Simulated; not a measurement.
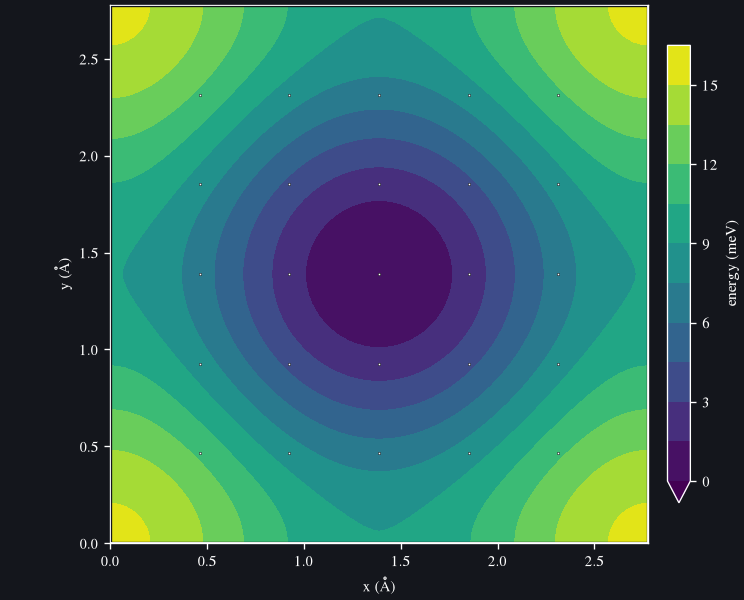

CO on a Pt(100) slab cut from the Fm-3m phase, its upper half relaxed before the scan (12 atoms of substrate and one adsorbate in a 2 × 2 cell). 
- CO (O end down) is moved over the surface cell at a fixed height above a rigid substrate; the origin of the map has the adsorbate above Pt9; the height is held at 3.00 Å.
- Places are given modulo a cell vector. The map is drawn in real space over the plane of the surface.
- The scan uses a 6 × 6 grid; 10 points were computed and 26 follow by symmetry.
- Places are given in fractions of the 1 × 1 surface cell.
- Energies: meV, counted from the lowest grid point.
- At a fixed height the lowest place need not be the adsorption site.
- Level of theory: DFT PBE+D3(BJ), scalar-relativistic, plane waves, PAW. Settings: cutoff 420 eV, k-mesh 5×5×1, gaussian smearing 0.1 eV, no spin polarisation.

The picture shows filled contours, dots at the grid points, the outline of one cell of the plane. Between grid points the surface is interpolated.

The lowest grid point is at a fourfold hollow over a second-layer Pt atom, (3/6, 3/6) of the cell vectors. It is the only kind of minimum in the scanned range. The highest grid point, the top site over a surface Pt atom, (0/6, 0/6) of the cell vectors, lies 15.4 meV above the lowest. On the interpolated surface the easiest way out of the lowest well to its copy in the next cell or period passes a barrier of about 9 meV.

The scan is repeated with another setting: the height is held at 3.30 Å; all else is set up alike.

### What does this change do to the map?

The lowest place stays at a fourfold hollow over a second-layer Pt atom, (3/6, 3/6) of the cell vectors. The span from the lowest to the highest grid point shrinks from 15.4 to 5.8 meV. The easiest pass out of the lowest well goes from about 9 to about 3.4 meV on the interpolated surfaces.

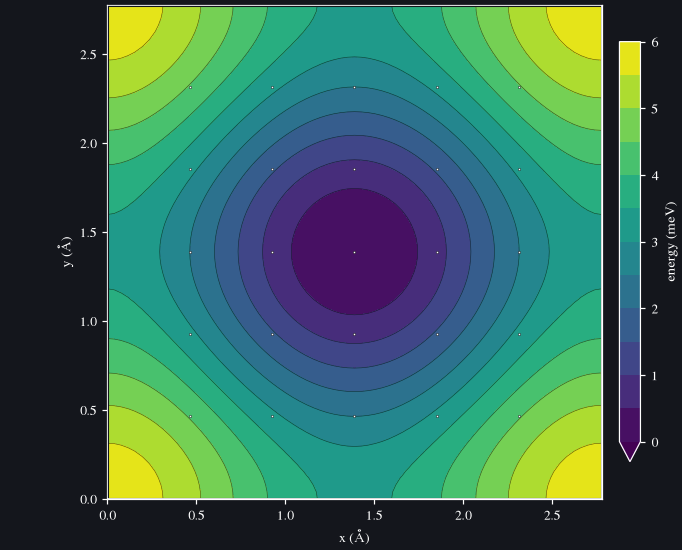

The map after the change, on a colour scale of its own. In the figure: filled contours, dots at the grid points, the outline of one cell of the plane. Between grid points the surface is interpolated.

PAW datasets: the set soft_1.

Timing: of two timed runs behind this (inputs of 14 atoms), the shorter needed 5.3 min of wall time and the longer 10 min, on 4 threads of Arm Neoverse N1 or Arm Neoverse V2. Launch command: `dft run input.yaml --threads 4 --pin off --max-ram 12288MiB --backend cpu --events-out ev --progress --plain --runs-dir out`. The hosts were shared, and the program was a development build.
